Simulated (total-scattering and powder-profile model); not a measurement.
# BaNi₂As₂: G(r) from the crystal structure

BaNi₂As₂, tetragonal, space group I4/mmm (No. 139); a = 4.104 Å and c = 11.969 Å (computed by DFT). G(r) = 4πr(ρ(r) − ρ₀) was simulated for neutrons from the atoms' positions and thermal motion, cut at Q = 25 Å⁻¹ as a measurement would be.

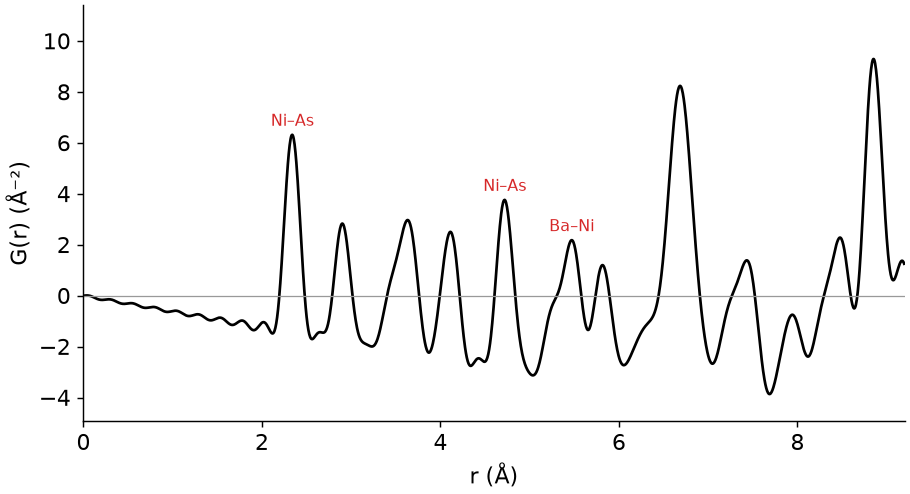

Ni–As pairs make the first peak, at 2.34 Å. In the structure Ni has four As neighbours at 2.34 Å. Next come Ni–Ni pairs at 2.90 Å. Below the first distance there are no pairs, so G(r) falls along −4πρ₀r, here with ρ₀ = 0.050 atoms/Å³; the ripples on that line and between the peaks come from the cut at Q = 25 Å⁻¹.
